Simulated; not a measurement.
# ZrS: geometry relaxation

ZrS (Fm-3m, 2 atoms in the cell), computed with DFT, LDA, PAW with the program's default frozen-core files, scalar-relativistic, no spin polarisation.

The structure derives from an entry of the Crystallography Open Database. It belongs to a series of runs on one base structure; here: cell and atoms relaxed, PAW files. Figures and captions count atoms from 1; the log counts them from 0 in places.

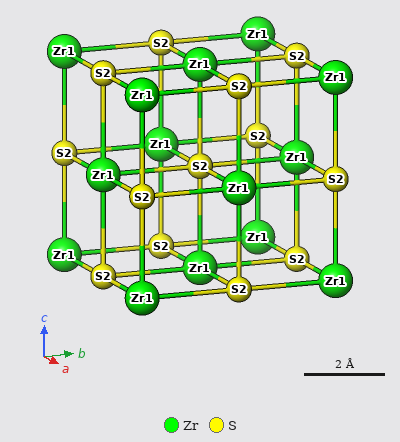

**Figure 1.** The structure as given in the input (ball-and-stick view of the cell 4 times as large as that of the calculation, set on its symmetry axes, seen slightly off an axis; atoms are numbered from 1 in the order of the input).

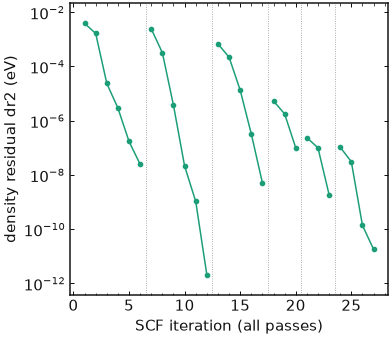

**Figure 2.** Convergence of the self-consistent field: density residual dr2 against the SCF iteration. The dotted lines part the SCF passes of the relaxation: geometry steps, rejected trials and re-solves on a re-selected basis. The 6 passes take 3 to 6 iterations each, 27 in all.

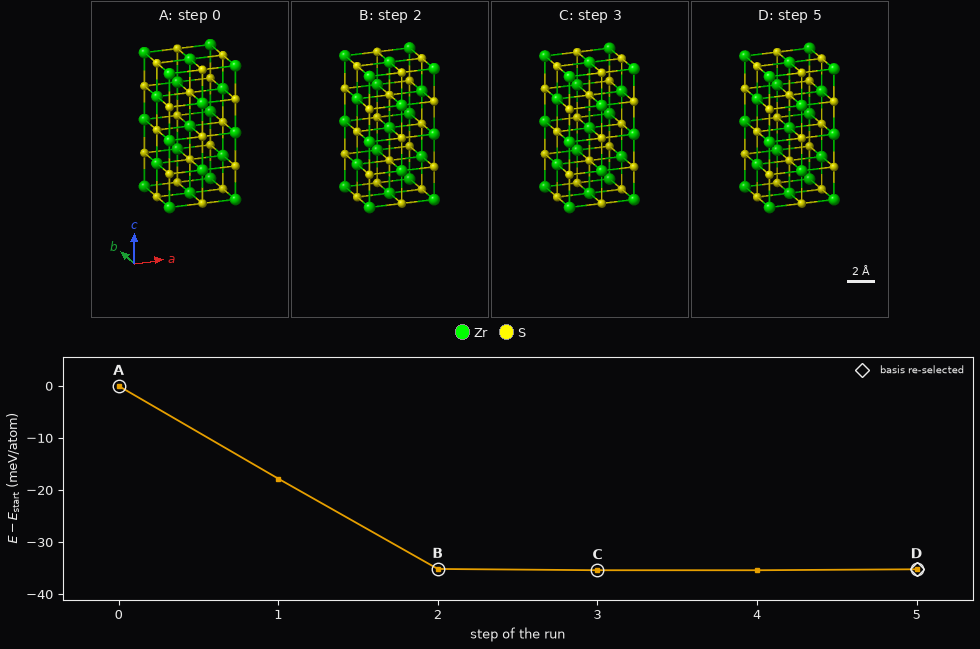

**Figure 3.** Frames of the relaxation (ball-and-stick view of the cell 4 times as large as that of the calculation, set on its symmetry axes, repeated 1 × 1 × 2, seen slightly off an axis) above the curves, on which the letters mark them (the first geometry is step 0 here and step 1 in the log).

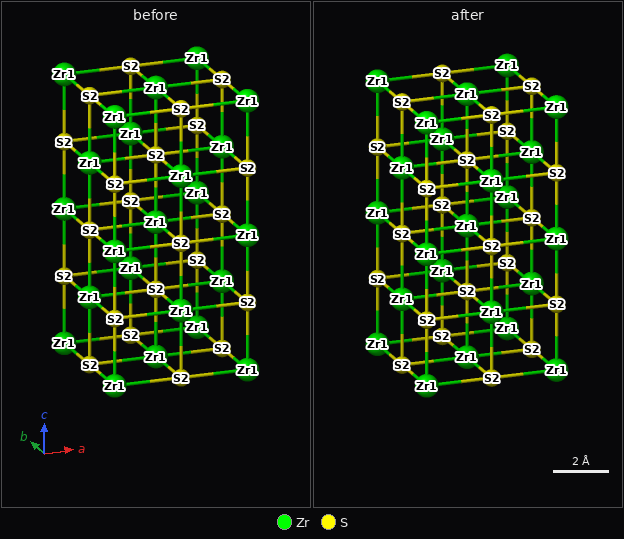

**Figure 4.** Before (left) and after (right) the relaxation, at one scale (ball-and-stick view of the cell 4 times as large as that of the calculation, set on its symmetry axes, repeated 1 × 1 × 2, seen slightly off an axis). No atom moves by more than 0.005 Å relative to the cell. The drawn cell changes as follows: a = b = c 5.250 → 5.134 Å (−2.2 %); the volume changes by −6.5 %. Distances before and after: Zr1–S2 2.625 → 2.567 Å. The space group stays Fm-3m (No. 225). After 4 geometry steps the energy has fallen by 35.4 meV per atom. All forces vanish by symmetry, so only the cell relaxes. Pressure: −9.04 GPa at the start and −0.01 GPa at the end. A last SCF at the same geometry on a re-selected plane-wave basis shifts the energy by +0.2 meV per atom. (Atoms are counted from 1 in the order of the input.)

These pictures come from the run below.

Input file:
```yaml
crystal:
  lattice:
    - [0.0, 2.625, 2.625]
    - [2.625, 0.0, 2.625]
    - [2.625, 2.625, 0.0]
  atoms:
    - { symbol: Zr, position: [0.0, 0.0, 0.0] }
    - { symbol: S, position: [0.5, 0.5, 0.5] }
kpoints:
  mp_grid: { grid: [10, 10, 10] }
scf:
  occupations: { method: fermi_dirac, width: 0.02 }
hamiltonian:
  xc: lda
  pseudopotentials: { kind: paw }
output:
  forces: true
  stress: true
relax:
  f_tol: 0.005
  max_steps: 50
  cell: {}
```

Launch command:
```bash
dft run input.yaml --threads 1 --pin off --max-ram 2048MiB --backend cpu --events-out ev --progress --plain --runs-dir out
```

Output:
```
Engine: dft, x86_64-unknown-linux-gnu
Pseudopotentials: kind: paw
Pseudopotential: Zr, paw, valence charge 12, recommended cutoff 420 eV (normal), Zr.paw
Pseudopotential: S, paw, valence charge 6, recommended cutoff 420 eV (normal), S.paw
Functional definition: SPW92
  exchange = slater_x
  correlation = pw_c
Crystal: 2 atoms, lattice volume = 36.176 Å³
Basis set: ecut = 420 eV, 725 PW (Γ)
Bands: 13, of which v1, the nominal top of the filled ones, is band 9 counted from 1 (8 counted from 0)
Symmetry: 48 space group operations
Space group: Fm-3m (ITA 225), of the structure as read, at distance tolerance 3.3e-5 Å
k-points: 47 of 1000
Non-local potential: Zr, projectors of the file, l = 0: 3, l = 1: 2, l = 2: 2, l = 3: 2
Non-local potential: S, projectors of the file, l = 0: 2, l = 1: 2, l = 2: 2
PAW form: soft (Blöchl's): semilocal exchange-correlation on the pseudo side does not see the compensation charge
PAW frozen core: Zr, regenerated for the run's functional, and the local potential with it (the file was generated under x = pbe(κ = 0.804, μ = 0.2195149727645171), c = pbe(β = 0.06672455060314922))
PAW frozen core: S, regenerated for the run's functional, and the local potential with it (the file was generated under x = pbe(κ = 0.804, μ = 0.2195149727645171), c = pbe(β = 0.06672455060314922))
PAW one-centre angular grid: Zr, 590 points (default); XC on 64 Gauss nodes
PAW one-centre angular grid: S, 110 points (default); XC on 64 Gauss nodes
Initial density: superposition of atomic densities (neutral atoms: chi_scale 0, normalization atom), corrected by the library's trained network
Initial wavefunctions: pseudopotential atomic-orbital guess
Functional: x = slater, c = lda
SCF iter   1: F=—  HF=-4950.129410 eV  |F-HF|=—  |Δ(HF+E_count)|=         —  Δρ=5.32e-3  dr2=3.89e-3  ethr=1.77e-3  ⟨swp⟩=5.9  Hψ=7620  notcnv=0
automatic band count: the SCF goes on with 17 bands, as 13 were too few: the levels above may hold too much charge
preconditioner: auto → Kerker (q_TF=auto, 2.429 Å⁻¹)  [metal: Δε(μ)=0.022 eV  Ē_g=11.365 eV  σ=0.020 eV  W_gap=0.27  n_scr=14 (ndim 8)  ℏωp=19.5 eV  f_vac=0.000  D(μ)=1.60/eV (n_scr^D=14)]
SCF iter   2: F=—  HF=-4950.127320 eV  |F-HF|=—  |Δ(HF+E_count)|=   2.09e-3  Δρ=3.18e-3  dr2=1.65e-3  ethr=2.16e-5  ⟨swp⟩=1.8  Hψ=1344  notcnv=0  defer=72
SCF iter   3: F=—  HF=-4950.126919 eV  |F-HF|=—  |Δ(HF+E_count)|=   4.02e-4  Δρ=3.36e-4  dr2=2.37e-5  ethr=9.16e-6  ⟨swp⟩=1.6  Hψ=730  notcnv=0  defer=72
SCF iter   4: F=—  HF=-4950.126913 eV  |F-HF|=—  |Δ(HF+E_count)|=   5.33e-6  Δρ=1.30e-4  dr2=2.91e-6  ethr=1.32e-7  ⟨swp⟩=2.0  Hψ=872  notcnv=0  defer=72
SCF iter   5: F=—  HF=-4950.126913 eV  |F-HF|=—  |Δ(HF+E_count)|=   2.12e-8  Δρ=2.50e-5  dr2=1.72e-7  ethr=1.62e-8  ⟨swp⟩=2.6  Hψ=976  notcnv=0  defer=72
SCF iter   6: F=-4950.126913 eV  HF=-4950.126913 eV  |F-HF|=1.25e-8  |Δ(HF+E_count)|=   1.39e-8  Δρ=7.70e-6  dr2=2.46e-8  ethr=5.56e-10  ⟨swp⟩=4.0  Hψ=2189  notcnv=0
SCF 1 converged in 6 iterations: F = -4950.126913 eV  dr2 = 2.46e-8
  greatest PAW one-centre occupation: 0.997 electrons in one spin orbital (limit 2), on the Zr atom at site 0 (counted from 0), in its partial waves of l = 0
relax step   1: F+E_penalty+E_count = -4950.12691347 eV  Δ(F+E_penalty+E_count) = +0.000e0 eV  max|allowed force component| = 2.334e-30 eV/Å  Δτ_max = 0.0000 Å  P = -9.040 GPa  Ω = 36.176 Å³  (6 SCF iters, dr2 threshold 1.00e-7 eV, accepted)
Crystal: 2 atoms, lattice volume = 32.324 Å³
Basis set: ecut = 420 eV, 609 PW (Γ)
Bands: 17, of which v1, the nominal top of the filled ones, is band 9 counted from 1 (8 counted from 0)
Initial density: handed on by an earlier stage of this run
Initial wavefunctions: those handed on with the density
iter 1 solved again at ethr=1.34e-5 eV; its pass at ethr=3.10e-3 eV (dr2=2.42e-3 eV) is discarded
SCF iter   1: F=—  HF=-4950.163599 eV  |F-HF|=—  |Δ(HF+E_count)|=         —  Δρ=2.72e-3  dr2=2.43e-3  ethr=1.34e-5  ⟨swp⟩=2.1  Hψ=5705  notcnv=0
preconditioner: auto → none  [metal: Δε(μ)=0.015 eV  Ē_g=12.239 eV  σ=0.020 eV  W_gap=0.18  n_scr=8 (ndim 8)  ℏωp=20.7 eV  f_vac=0.000  D(μ)=2.02/eV (n_scr^D=14)]
SCF iter   2: F=—  HF=-4950.162644 eV  |F-HF|=—  |Δ(HF+E_count)|=   9.55e-4  Δρ=1.11e-3  dr2=3.21e-4  ethr=1.34e-5  ⟨swp⟩=2.1  Hψ=1018  notcnv=0
SCF iter   3: F=—  HF=-4950.162498 eV  |F-HF|=—  |Δ(HF+E_count)|=   1.46e-4  Δρ=1.35e-4  dr2=3.66e-6  ethr=1.78e-6  ⟨swp⟩=2.1  Hψ=950  notcnv=0
SCF iter   4: F=—  HF=-4950.162496 eV  |F-HF|=—  |Δ(HF+E_count)|=   1.44e-6  Δρ=1.28e-5  dr2=2.13e-8  ethr=2.04e-8  ⟨swp⟩=2.1  Hψ=1023  notcnv=0
iter 5 did not close the SCF: its close was put off for the readings that it lacked (scf_convergence_deferred on its scf_iter line)
SCF iter   5: F=-4950.162496 eV  HF=-4950.162496 eV  |F-HF|=8.55e-11  |Δ(HF+E_count)|=   1.38e-9  Δρ=3.21e-6  dr2=1.05e-9  ethr=1.18e-10  ⟨swp⟩=2.0  Hψ=1229  notcnv=0
SCF iter   6: F=-4950.162496 eV  HF=-4950.162496 eV  |F-HF|=9.09e-13  |Δ(HF+E_count)|=  1.60e-10  Δρ=1.15e-7  dr2=2.08e-12  ethr=5.82e-12  ⟨swp⟩=1.0  Hψ=1839  notcnv=0
SCF 2 converged in 6 iterations: F = -4950.162496 eV  dr2 = 2.08e-12
relax step   2: F+E_penalty+E_count = -4950.16249648 eV  Δ(F+E_penalty+E_count) = -3.558e-2 eV  max|allowed force component| = 1.183e-29 eV/Å  Δτ_max = 0.0000 Å  P = +7.865 GPa  Ω = 32.324 Å³  energy of the carried Pulay correction = +7.101e-4 eV  (6 SCF iters, dr2 threshold 2.00e-7 eV, accepted)
Crystal: 2 atoms, lattice volume = 34.009 Å³
Basis set: ecut = 420 eV, 645 PW (Γ)
iter 1 solved again at ethr=3.77e-6 eV; its pass at ethr=3.10e-3 eV (dr2=6.78e-4 eV) is discarded
SCF iter   1: F=—  HF=-4950.197474 eV  |F-HF|=—  |Δ(HF+E_count)|=         —  Δρ=1.33e-3  dr2=6.79e-4  ethr=3.77e-6  ⟨swp⟩=2.1  Hψ=5446  notcnv=0
preconditioner: auto → Kerker (q_TF=auto, 2.454 Å⁻¹)  [metal: Δε(μ)=0.021 eV  Ē_g=11.836 eV  σ=0.020 eV  W_gap=0.25  n_scr=14 (ndim 8)  ℏωp=20.1 eV  f_vac=0.000  D(μ)=1.78/eV (n_scr^D=14)]
SCF iter   2: F=—  HF=-4950.197266 eV  |F-HF|=—  |Δ(HF+E_count)|=   2.08e-4  Δρ=7.55e-4  dr2=2.20e-4  ethr=3.77e-6  ⟨swp⟩=1.0  Hψ=799  notcnv=0
SCF iter   3: F=—  HF=-4950.197189 eV  |F-HF|=—  |Δ(HF+E_count)|=   7.72e-5  Δρ=1.80e-4  dr2=1.34e-5  ethr=1.22e-6  ⟨swp⟩=1.8  Hψ=986  notcnv=0
SCF iter   4: F=—  HF=-4950.197184 eV  |F-HF|=—  |Δ(HF+E_count)|=   5.08e-6  Δρ=3.58e-5  dr2=3.26e-7  ethr=7.46e-8  ⟨swp⟩=1.8  Hψ=982  notcnv=0
SCF iter   5: F=-4950.197184 eV  HF=-4950.197184 eV  |F-HF|=1.83e-9  |Δ(HF+E_count)|=   2.92e-8  Δρ=5.26e-6  dr2=5.10e-9  ethr=1.11e-9  ⟨swp⟩=4.0  Hψ=2150  notcnv=0
SCF 3 converged in 5 iterations: F = -4950.197184 eV  dr2 = 5.10e-9
relax step   3: F+E_penalty+E_count = -4950.19718369 eV  Δ(F+E_penalty+E_count) = -3.469e-2 eV  max|allowed force component| = 1.249e-30 eV/Å  Δτ_max = 0.0000 Å  P = -0.817 GPa  Ω = 34.009 Å³  energy of the carried Pulay correction = +3.899e-4 eV  (5 SCF iters, dr2 threshold 2.00e-7 eV, accepted)
Crystal: 2 atoms, lattice volume = 33.843 Å³
iter 1 solved again at ethr=3.97e-8 eV; its pass at ethr=3.10e-3 eV (dr2=7.15e-6 eV) is discarded
SCF iter   1: F=—  HF=-4950.197673 eV  |F-HF|=—  |Δ(HF+E_count)|=         —  Δρ=1.22e-4  dr2=5.32e-6  ethr=3.97e-8  ⟨swp⟩=2.0  Hψ=4568  notcnv=0
preconditioner: auto → Kerker (q_TF=auto, 2.456 Å⁻¹)  [metal: Δε(μ)=0.021 eV  Ē_g=11.878 eV  σ=0.020 eV  W_gap=0.26  n_scr=14 (ndim 8)  ℏωp=20.2 eV  f_vac=0.000  D(μ)=1.79/eV (n_scr^D=14)]
SCF iter   2: F=—  HF=-4950.197672 eV  |F-HF|=—  |Δ(HF+E_count)|=   1.68e-6  Δρ=6.98e-5  dr2=1.78e-6  ethr=2.95e-8  ⟨swp⟩=1.0  Hψ=799  notcnv=0
SCF iter   3: F=-4950.197671 eV  HF=-4950.197671 eV  |F-HF|=2.91e-8  |Δ(HF+E_count)|=   6.45e-7  Δρ=1.56e-5  dr2=9.93e-8  ethr=1.11e-9  ⟨swp⟩=3.0  Hψ=2640  notcnv=0
SCF 4 converged in 3 iterations: F = -4950.197671 eV  dr2 = 9.93e-8
relax step   4: F+E_penalty+E_count = -4950.19767087 eV  Δ(F+E_penalty+E_count) = -4.872e-4 eV  max|allowed force component| = 1.167e-30 eV/Å  Δτ_max = 0.0000 Å  P = -0.062 GPa  Ω = 33.843 Å³  energy of the carried Pulay correction = +4.208e-4 eV  (3 SCF iters, dr2 threshold 2.00e-7 eV, accepted)
Crystal: 2 atoms, lattice volume = 33.830 Å³
iter 1 solved again at ethr=1.46e-9 eV; its pass at ethr=3.10e-3 eV (dr2=2.63e-7 eV) is discarded
SCF iter   1: F=—  HF=-4950.197676 eV  |F-HF|=—  |Δ(HF+E_count)|=         —  Δρ=2.38e-5  dr2=2.38e-7  ethr=1.46e-9  ⟨swp⟩=2.3  Hψ=4241  notcnv=0
preconditioner: auto → Kerker (q_TF=auto, 2.456 Å⁻¹)  [metal: Δε(μ)=0.021 eV  Ē_g=11.881 eV  σ=0.020 eV  W_gap=0.26  n_scr=14 (ndim 8)  ℏωp=20.2 eV  f_vac=0.000  D(μ)=1.79/eV (n_scr^D=14)]
SCF iter   2: F=—  HF=-4950.197676 eV  |F-HF|=—  |Δ(HF+E_count)|=   4.01e-8  Δρ=1.54e-5  dr2=9.92e-8  ethr=1.32e-9  ⟨swp⟩=1.0  Hψ=799  notcnv=0
SCF iter   3: F=-4950.197676 eV  HF=-4950.197676 eV  |F-HF|=1.93e-10  |Δ(HF+E_count)|=   2.30e-8  Δρ=2.29e-6  dr2=1.87e-9  ethr=5.29e-11  ⟨swp⟩=3.0  Hψ=2616  notcnv=0
SCF 5 converged in 3 iterations: F = -4950.197676 eV  dr2 = 1.87e-9
relax step   5: F+E_penalty+E_count = -4950.19767588 eV  Δ(F+E_penalty+E_count) = -5.010e-6 eV  max|allowed force component| = 7.889e-31 eV/Å  Δτ_max = 0.0000 Å  P = -0.001 GPa  Ω = 33.830 Å³  energy of the carried Pulay correction = +4.232e-4 eV  (3 SCF iters, dr2 threshold 9.52e-9 eV, accepted)
Initial wavefunctions: pseudopotential atomic-orbital guess (no wavefunctions were taken with the density)
iter 1 solved again at ethr=2.91e-7 eV; its pass at ethr=3.10e-3 eV (dr2=5.24e-5 eV) is discarded
SCF iter   1: F=—  HF=-4950.197307 eV  |F-HF|=—  |Δ(HF+E_count)|=         —  Δρ=5.50e-5  dr2=1.05e-7  ethr=2.91e-7  ⟨swp⟩=2.6  Hψ=6219  notcnv=0
SCF iter   2: F=—  HF=-4950.197307 eV  |F-HF|=—  |Δ(HF+E_count)|=   1.31e-7  Δρ=2.94e-5  dr2=3.07e-8  ethr=5.86e-10  ⟨swp⟩=2.2  Hψ=1089  notcnv=0
SCF iter   3: F=—  HF=-4950.197307 eV  |F-HF|=—  |Δ(HF+E_count)|=   4.53e-8  Δρ=6.16e-7  dr2=1.38e-10  ethr=1.70e-10  ⟨swp⟩=1.0  Hψ=799  notcnv=0
SCF iter   4: F=-4950.197307 eV  HF=-4950.197307 eV  |F-HF|=3.64e-12  |Δ(HF+E_count)|=  4.55e-12  Δρ=2.34e-7  dr2=1.81e-11  ethr=1.00e-12  ⟨swp⟩=5.8  Hψ=2769  notcnv=0
SCF 6 converged in 4 iterations: F = -4950.197307 eV  dr2 = 1.81e-11
relax step   6: F+E_penalty+E_count = -4950.19730734 eV  Δ(F+E_penalty+E_count) = +3.685e-4 eV  max|allowed force component| = 1.331e-30 eV/Å  Δτ_max = 0.0000 Å  P = -0.008 GPa  Ω = 33.830 Å³  stress off target by 7.67e-3 GPa  SCF on the basis re-selected at this cell (its energy is not comparable with the rows above)  (4 SCF iters)
basis re-selected at this cell: Δ(F+E_penalty+E_count) = +3.685e-4 eV, ΔP = -0.007 GPa vs the last step (what re-selecting the basis moved, of the pressure what is left beyond the Pulay correction that the steps carried, after the strain that the cell walked since its last selection, with what the two solves' SCF thresholds leave and, on support functions, any second-order correction that the steps lacked; it is no measure of the basis error at this ecutwfc). This SCF's stress stands 7.67e-3 GPa from its target on what of the cell is left free (relax.cell.stress_tol is 5.00e-2 GPa) and its largest allowed force component is 1.33e-30 eV/Å (relax.f_tol is 5.00e-3 eV/Å): within both
SCF converged after 4 iterations
Free energy (F): -4950.197307 eV
Harris-Foulkes:  -4950.197307 eV  (|F-HF|=3.64e-12)
Internal energy: -4950.195069 eV  (E = F + TS)
E sigma→0 (E₀):  -4950.196188 eV
Entropy (-TS):   -0.002239 eV (-1.119 meV/atom)
Fermi energy:    15.509428 eV
--- Per-component energies (eV) ---
  E_band       = -56.987033
  E_kinetic    = 448.751539
  E_local      = -666.367477  (includes V_loc(G=0)·N_el)
  E_nonlocal   = 112.927641
  E_hartree    = 210.063184
  E_xc         = -260.440402
  E_vxc        = -283.233538  (∫ρ·V_xc dr)
  E_paw        = -3418.230573  (= ΣΔE_a)
  E_vpaw       = -89.191566  (= ΣTr[D̂ρ^β])
  E_aug_tail   = 0.000025  (compensation charges beyond the density's cutoff)
  E_ewald      = -1377.422604
  E_core_change = 0.523598  (= ΣΔE_core)
  E_smearing   = -0.002239  (= −TS)
  E_closure    = 0.000000  (closes the sum)
  Σ components = -4950.197307   (vs F -4950.197307, Δ=0.00e0)
--- Forces (eV/Å), atoms counted from 1 ---
  atom   1  Zr    -0.00000000     0.00000000     0.00000000
  atom   2  S      0.00000000    -0.00000000    -0.00000000
  max |Σ_I F_I| component: 2.20e-30 eV/Å
--- Stress (GPa, compression-positive) ---
       -0.007673      -0.000000      -0.000000
       -0.000000      -0.007673      -0.000000
       -0.000000      -0.000000      -0.007673
  P = ⅓ Tr σ = -0.0077 GPa (-0.077 kbar)
--- Relaxed structure (5 steps of the walk, 5 accepted, 1 SCFs on fresh bases) ---
  F+E_penalty+E_count = -4950.19730734 eV   max|allowed force component| = 1.331e-30 eV/Å   (the final SCF, on the basis selected at the relaxed cell)
  cell:  # Å, volume = 33.8298 Å³
    - [1.2097527818755858e-33, 2.5669835011788944, 2.5669835011788944]
    - [2.5669835011788944, -4.971968491503428e-34, 2.5669835011788944]
    - [2.5669835011788944, 2.5669835011788944, 1.1209818472370299e-33]
  atoms:
    - { symbol: Zr, position: [-2.7513284919808326e-35, 2.445625326205055e-35, 5.196953818186981e-35] }
    - { symbol: S, position: [0.5, 0.5, 0.5] }
```

Trajectory as extended XYZ (Å, eV, eV/Å), 6 frames, from step=1 to step=6:
```
2
Lattice="0.0000 2.6250 2.6250 2.6250 0.0000 2.6250 2.6250 2.6250 0.0000" Properties=species:S:1:pos:R:3:forces:R:3 step=1 energy=-4950.12691 pressure_GPa=-9.04
Zr    0.0000    0.0000    0.0000    0.0000   0.0000   0.0000
S     2.6250    2.6250    2.6250    0.0000   0.0000   0.0000
2
Lattice="0.0000 2.5283 2.5283 2.5283 0.0000 2.5283 2.5283 2.5283 0.0000" Properties=species:S:1:pos:R:3:forces:R:3 step=2 energy=-4950.16250 pressure_GPa=7.86
Zr    0.0000    0.0000    0.0000    0.0000   0.0000   0.0000
S     2.5283    2.5283    2.5283    0.0000   0.0000   0.0000
2
Lattice="0.0000 2.5715 2.5715 2.5715 0.0000 2.5715 2.5715 2.5715 0.0000" Properties=species:S:1:pos:R:3:forces:R:3 step=3 energy=-4950.19718 pressure_GPa=-0.82
Zr    0.0000    0.0000    0.0000    0.0000   0.0000   0.0000
S     2.5715    2.5715    2.5715    0.0000   0.0000   0.0000
2
Lattice="0.0000 2.5673 2.5673 2.5673 0.0000 2.5673 2.5673 2.5673 0.0000" Properties=species:S:1:pos:R:3:forces:R:3 step=4 energy=-4950.19767 pressure_GPa=-0.06
Zr    0.0000    0.0000    0.0000    0.0000   0.0000   0.0000
S     2.5673    2.5673    2.5673    0.0000   0.0000   0.0000
2
Lattice="0.0000 2.5670 2.5670 2.5670 0.0000 2.5670 2.5670 2.5670 0.0000" Properties=species:S:1:pos:R:3:forces:R:3 step=5 energy=-4950.19768 pressure_GPa=-0.00
Zr    0.0000    0.0000    0.0000    0.0000   0.0000   0.0000
S     2.5670    2.5670    2.5670    0.0000   0.0000   0.0000
2
Lattice="0.0000 2.5670 2.5670 2.5670 0.0000 2.5670 2.5670 2.5670 0.0000" Properties=species:S:1:pos:R:3:forces:R:3 step=6 energy=-4950.19731 pressure_GPa=-0.01
Zr    0.0000    0.0000    0.0000    0.0000   0.0000   0.0000
S     2.5670    2.5670    2.5670    0.0000   0.0000   0.0000
```

Key numbers:

```csv
quantity,value
outcome,converged
space group (tolerance 0.01 Å),Fm-3m (225)
electrons treated,18
free energy,−4950.1973 eV
Fermi energy,15.509 eV
pressure,−0.01 GPa
final volume,33.83 Å³
largest force (length of the vector) at the end,under 0.001 eV/Å
final cell,"a = 3.630 Å, b = 3.630 Å, c = 3.630 Å, α = 60.00°, β = 60.00°, γ = 60.00°"
hardware,"1 thread of AMD EPYC 7571, 32 GiB of memory available, shared host"
wall time,21 s
peak memory,0.38 GiB
```
